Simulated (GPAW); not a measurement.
Sr2TaGaO6 (I4/m), treated twice.

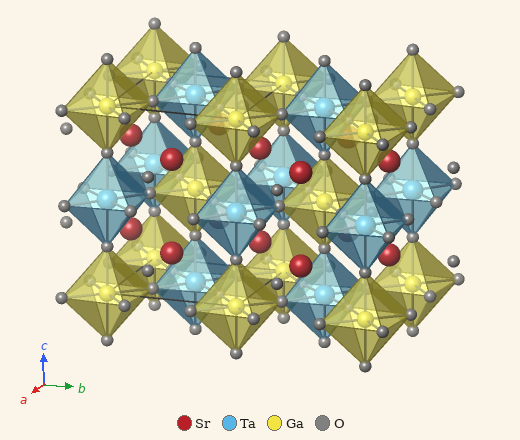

The structure (strontium red, tantalum blue, gallium yellow, oxygen grey). 1×2×1 conventional cells are drawn. Some periodic images of atoms are drawn too.

Symmetry: I4/m, No. 87, tetragonal system. Conventional cell: a = 5.575 Å, b = 5.575 Å, c = 7.895 Å, α = 90.00°, β = 90.00°, γ = 90.00°. Nearest to Sr lie 12 O at 2.70 to 2.89 Å. Ta has 6 O at 1.97 to 1.98 Å nearest. Ga has 6 O at 1.97 to 1.98 Å nearest. Nearest to O lie 1 Ga at 1.97 Å and 1 Ta at 1.97 Å and 4 Sr at 2.79 Å. O has 1 Ga at 1.98 Å and 1 Ta at 1.98 Å and 4 Sr at 2.70 to 2.89 Å nearest. Farther neighbours and most contacts between anions are not listed.

```
Sr Ta Ga O
1.0
    -2.78769    2.78769    3.94745
     2.78770   -2.78769    3.94745
     2.78769    2.78769   -3.94745
Sr Ta Ga O
2 1 1 6
Direct
  0.75000 0.25000 0.50000
  0.25000 0.75000 0.50000
  0.50000 0.50000 0.00000
  0.00000 0.00000 0.00000
  0.24990 0.24990 0.00000
  0.75010 0.75010 0.00000
  0.23270 0.26710 0.49980
  0.26710 0.76730 0.03440
  0.76730 0.73290 0.50020
  0.73290 0.23270 0.96560
```

The cell and positions come from the Crystallography Open Database and are kept as given unless a step says otherwise. Spin-orbit coupling is left out unless a run names it.

The first (GPAW, G0W0 on LDA, PAW, 4×4×4 mesh, 199 bands, screening to 80 eV, Godby-Needs plasmon pole) moved the gap on the mesh from 3.94 eV to 5.97 eV.

Question: What gap does the second give (GPAW, G0W0 on LDA, PAW, 4×4×4 mesh, 199 bands, screening to 80 eV, multipole)?

5.90 eV, that is −0.07 eV from the first. These two treatments agree here; that need not hold for other pole counts or grids.

These stock PAW sets were not made for GW; the filled d or f shell of Ga and Ta lies in the frozen core, which bears on start and correction.

In the G0W0 run levels were corrected at 1 k point alone, so a gap called «on the mesh» is the least over those, and an edge elsewhere would be missed.

Wall times in the study that this comes from, which may hold more runs than are used here (GPAW, LDA, Sr2TaGaO6, 10 atoms, k-mesh 4×4×4, cutoff 600 eV), all on 4 MPI ranks of Intel Xeon 6975P-C (Granite Rapids), shared host:

| run | bands | screening cutoff | frequencies | wall time |
| --- | --- | --- | --- | --- |
| states at fixed density | 209 | – | – | 2 min |
| G0W0 | 199 | 80 eV | plasmon pole | 7.3 min |
| G0W0 | 199 | 80 eV | – | 8.9 min |

Each time is that of one step. Some steps read the files of earlier runs, which need not all be listed here.

[Paths, hosts, dates, memory and timing lines, banners, echoed tables and standing remarks are left out of the program output.]

[Logs are printed without paths, hosts, clocks, repeated set-up lines and the standing remarks that a program may print on its own settings, such as how far it seeks lower states.]

[Runs of the session that timed out or met a known fault of the program may be left out.]

[Hosts, paths, dates, database ids (printed as entryN), source tags and the programs' standing remarks are cut or masked in the printed files.]
